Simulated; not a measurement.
# KMnAs: checking a spin model with pencil and paper

Task: from a short table of exchange couplings for KMnAs, derive the molecular field and what follows from it.

Main program and level: unnamed code; PBEsol; plane-wave spin-polarised DFT, collinear, default PAW files, exchange couplings from one run's states.

In doubt: couplings from runs with rigid moments are approximate, which bears on exchange couplings and what follows from them.

## Step 1: Starting point

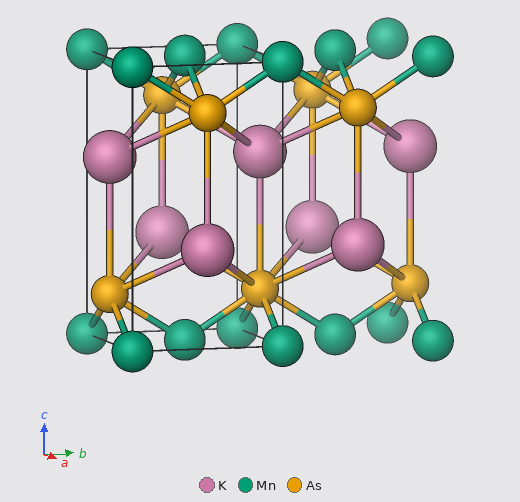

Start, viewed slightly off an axis; potassium pink, manganese teal, arsenic orange. 1×2×1 cells are drawn. Some periodic images of atoms are drawn too.

## Step 2: The couplings

input.yaml

```yaml
crystal:
  lattice:
    - [4.371867, 0.0, 0.0]
    - [0.0, 4.371867, 0.0]
    - [0.0, 0.0, 7.974631]
  atoms:
    - { symbol: K, position: [0.5, 0.0, 0.652858] }
    - { symbol: K, position: [0.0, 0.5, 0.347142] }
    - { symbol: Mn, position: [0.5, 0.5, 0.0], spin: 3.7 }
    - { symbol: Mn, position: [0.0, 0.0, 0.0], spin: -3.7 }
    - { symbol: As, position: [0.5, 0.0, 0.170735] }
    - { symbol: As, position: [0.0, 0.5, 0.829265] }
magnetization:
  spin_polarized: true
kpoints:
  mp_grid: { grid: [8, 8, 4] }
  band_path:
    path:
      - [0.0, 0.0, 0.0]
      - [0.0, 0.5, 0.0]
      - [0.5, 0.5, 0.0]
      - [0.0, 0.0, 0.0]
      - [0.0, 0.0, 0.5]
      - [0.0, 0.5, 0.5]
      - [0.5, 0.5, 0.5]
    npoints: 11
hamiltonian:
  xc: pbesol
scf:
  occupations: { method: fermi_dirac, width: 0.1 }
  lower_state_search: "off"
output:
  write_bands: true
  eigenstates:
    nscf_kmesh: { grid: [10, 10, 6] }
    top_band: c58
    exchange_couplings: { magnetic: [{ species: Mn }] }
checkpoint:
  read: ground.run
```

The run is started by

```bash
$ dft run input.yaml --threads 4 --pin off --max-ram 8192MiB --backend cpu --events-out ev --progress --plain --runs-dir out
```

Numbers of over 12 decimals in the logs are rounded to 6 here.

Log:

```text
[...]
k-point 0 ↑: bands = [... 35 lower, 5.8681, 7.4145, 7.7035, 7.7035, 8.3121, 8.8221, 9.1778, 9.2131, ... 9 higher]
  k-point 1 ↑: bands = [... 35 lower, 5.8971, 7.1389, 7.7050, 7.7050, 8.6124, 8.7771, 9.1781, 9.6888, ... 9 higher]
  k-point 2 ↑: bands = [... 35 lower, 5.9223, 6.9687, 7.7065, 7.7065, 8.7855, 8.8014, 9.1784, 10.1310, ... 9 higher]
  k-point 44 ↓: bands = [... 35 lower, 5.7380, 5.7380, 6.3582, 6.4801, 8.5718, 8.5718, 9.0522, 9.1342, ... 9 higher]
[key lines of the parts left out:]
SCF converged after 3 iterations
Magnetization: -0.0000 μB (39.0000 up, 39.0000 down)
Free energy (F): -20397.443206 eV
Fermi energy:    8.050933 eV
```

Elapsed: 13 min, on 4 threads of Arm Neoverse V2, shared host; peak memory 3 GiB.

This run about the antiferromagnetic state, at constrained moments, gave the couplings below. The convention is E = −Σ J_ij e_i·e_j over ordered pairs of unit vectors, so every pair counts twice and J > 0 favours parallel moments. The Mn atoms that carry the moments see the same couplings, so one of them stands for all; s is +1 for neighbours whose moment is parallel in this state and −1 for opposed ones.

| distance (Å) | neighbours z | s | J (meV) |
| --- | --- | --- | --- |
| 3.09 | 4 | -1 | -58.4 |
| 4.37 | 4 | +1 | -19 |

Shells beyond 4.37 Å are left out: from this cut on the running sum stays, over the next shells, within 2.5 % of the sum out to 11.1 Å, so closeness to the program's value is partly built in; the exercise shows the formula.

## Step 3: Mean-field temperature

In mean field each spin sees h = 2 J₀ m along its own direction, with J₀ = Σ z s J (the 2 comes from counting each pair twice). For classical unit spins m = coth x − 1/x with x = h/k_BT, which is x/3 for small x, so order sets in at k_BT = 2 J₀/3.

| distance (Å) | z × s × J | term (meV) | running J₀ (meV) | 2 J₀/3k_B (K) |
| --- | --- | --- | --- | --- |
| 3.09 | 4 × (-1) × (-58.4) | 234 | 234 | 1807 |
| 4.37 | 4 × (+1) × (-19) | -76 | 158 | 1219 |

With k_B = 0.08617 meV/K: T = 2 × 157.6 / (3 × 0.08617) = 1219 K. The program, summing all shells, gives 1218 K.

## Step 4: Energies of other orders

The energy of a collinear order is −Σ z s J a spin, with the signs s of that order. Summed by program over every pair out to 11.1 Å, against the free energies of self-consistent runs at a smearing of 0.1 eV (meV a magnetic atom, above «antiferro +−»; q in fractions of the reciprocal vectors of the smallest cell):

| typed order | from the couplings | self-consistent | largest moment (μB) |
| --- | --- | --- | --- |
| antiferro q=(1/2,1/2,0) +−+− | 79.9 | 132 | 3.68 |
| antiferro q=(0,1/2,0) +−+− | 158 | 189 | 3.69 |
| ferro ++ | 466 | 394 | 3.61 |

## Step 5: Results

| Property | Result |
| --- | --- |
| J₀ from the table | 158 meV |
| mean-field temperature by hand | 1219 K |
| mean-field temperature of the program | 1218 K |

In words: The table gives J₀ = 158 meV and a mean-field temperature of 1219 K, 0.066 % from the program's value. Summed by distance, the neighbours at 3.09 Å support the order most, with 234 meV. The negative terms, 1 of 2, work against the order and lower J₀ by 76 meV together. The couplings miss the energies of the other orders by up to 39 %; leaving out the last 1 Å of pairs moves the sums by up to 0.965 meV. Couplings as large as those listed do not join the spins in all three directions, so the real order hangs on weaker ones, and an isotropic model of layers or chains alone would not order above 0 K. Mean field leaves out fluctuations and overshoots; the program gave no Tyablikov temperature for this state.

**Limits.** Couplings at another state differ pair by pair by 33 % of their summed size (both at rigid moments); this tests the other formula, not the couplings tabled. In sibling runs with other settings (the kind of rotation; 1 of 1 at rigid moments) this order has 1221 K in mean field. This exercise is set only for crystals whose listed pairs give the program's mean-field value within 4 %, so that agreement is no test of the method. Temperatures are for classical spins of fixed length. The cell is a computed entry of a database, at its computed volume; whether it is the phase that this substance takes at low temperature was not checked, so the results belong to this structure alone. Left out of this account: 3 Monte Carlo runs that failed a check (kept pairs that miss the full mean field or do not join the spins in all directions, a cold end out of equilibrium, or a doubtful anisotropy). The program's own search for lower states was off in the run that this rests on.

[Logs and program files are shortened in this print: banners, set-up blocks, solver, clock and traceback lines can be left out without a mark of their own.]

[Logs are printed without paths, hosts, clocks, repeated set-up lines and the standing remarks that a program may print on its own settings, such as how far it seeks lower states.]

[Hosts, paths, dates, database ids (printed as entryN), source tags and the programs' standing remarks are cut or masked in the printed files.]

[Where a cell is said to come from a database of computed structures, the database is the Materials Project.]
